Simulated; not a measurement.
# Charge states of Si_Ga in GaP

Si on a Ga site (Si_Ga) in GaP (F4̄3m), in a supercell of 54 atoms. The energies are r²SCAN results of an electronic-structure code. Formation energies are given with chemical potentials of the pure elements. For Ga that is the Ga-rich limit. Other conditions shift all charge states alike, by an amount that depends on the compounds of Si too. The solid line is the lowest formation energy, dotted lines continue each charge state, and the slope is the charge.

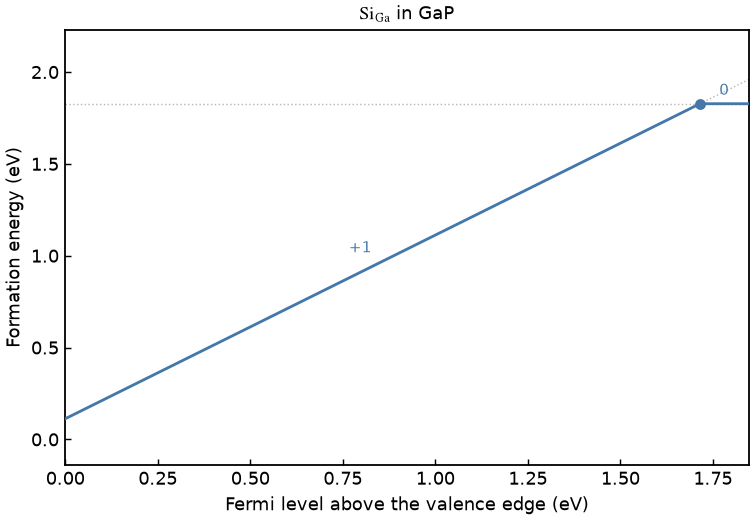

From the valence edge to the conduction edge the lowest charge state goes +1 → 0. The transition level is ε(+1/0) = 1.71 eV, counted from the valence edge. ε(+1/0) lies so close to a band edge that a cell of 54 atoms can't tell it from a shallow level.

Charge states from +1 to −1 were run. In charge state −1 carriers would sit in a band of the host, so it is left out. The corrections for finite cell size reach 0.11 eV. The gap is 1.85 eV in r²SCAN, as a rule still less than the measured one. Si is taken from the pure element. If one of its compounds is more stable under these conditions, the defect costs more, by the same amount in every charge state.

Values given without a source come from calculations.

Wall times in the study that this comes from, which may hold more runs than are used here, on shared hosts:

| run | level | formula | atoms | charge | k-mesh | cutoff | hardware | runs | wall time |
| --- | --- | --- | --- | --- | --- | --- | --- | --- | --- |
| cell relaxation | r2SCAN | GaP | 2 | 0 | 9×9×9 | 500 eV | 1 × NVIDIA GB200 (shared by up to 2 runs) with 32 threads of Arm Neoverse V2 | 1 | 2.2 s |
| SCF | r2SCAN | GaP | 2 | 0 | 9×9×9 | 500 eV | 1 × NVIDIA GB200 (shared by up to 2 runs) with 32 threads of Arm Neoverse V2 | 1 | 1.2 s |
| SCF | r2SCAN | GaP | 54 | 0 | 1×1×1 | 500 eV | 1 × NVIDIA GB200 (shared by up to 2 runs) with 32 threads of Arm Neoverse V2 | 2 | 1.6 to 1.9 s each |
| relaxation of atoms | r2SCAN | Ga26SiP27 | 54 | -1 | 2×2×2 | 500 eV | 1 × NVIDIA GB200 (shared by up to 2 runs) with 32 threads of Arm Neoverse V2 | 1 | 12 s |
| relaxation of atoms | r2SCAN, spin-polarised | Ga26SiP27 | 54 | 0 | 2×2×2 | 500 eV | 1 × NVIDIA GB200 (shared by up to 2 runs) with 32 threads of Arm Neoverse V2 | 1 | 24 s |
| relaxation of atoms | r2SCAN | Ga26SiP27 | 54 | +1 | 2×2×2 | 500 eV | 1 × NVIDIA GB200 (shared by up to 2 runs) with 32 threads of Arm Neoverse V2 | 1 | 9.9 s |
| relaxation of atoms | r2SCAN | GaP | 2 | 0 | 6×6×6 | 500 eV | 1 × NVIDIA GB200 (shared by up to 2 runs) with 32 threads of Arm Neoverse V2 | 1 | 5.2 s |
| SCF, from a saved state | r2SCAN | Ga26SiP27 | 54 | -1 | 2×2×2 | 500 eV | 1 × NVIDIA GB200 (shared by up to 2 runs) with 32 threads of Arm Neoverse V2 | 1 | 3.4 s |
| SCF and fields at the nuclei, from a saved state | r2SCAN, spin-polarised | Ga26SiP27 | 54 | 0 | 2×2×2 | 500 eV | 1 × NVIDIA GB200 (shared by up to 2 runs) with 32 threads of Arm Neoverse V2 | 1 | 7.9 s |
| SCF, from a saved state | r2SCAN | Ga26SiP27 | 54 | +1 | 2×2×2 | 500 eV | 1 × NVIDIA GB200 (shared by up to 2 runs) with 32 threads of Arm Neoverse V2 | 1 | 3.4 s |
| SCF and bands | r2SCAN | GaP | 2 | 0 | 6×6×6 | 500 eV | 1 × NVIDIA GB200 (shared by up to 2 runs) with 32 threads of Arm Neoverse V2 | 1 | 4 s |
| place-levels (post-processing) | r2SCAN | Ga26SiP27 | 54 | 0 | – | – | 32 threads of Arm Neoverse V2 | 1 | 0.18 s |

Each time is that of one step. Some steps read the files of earlier runs, which need not all be listed here.
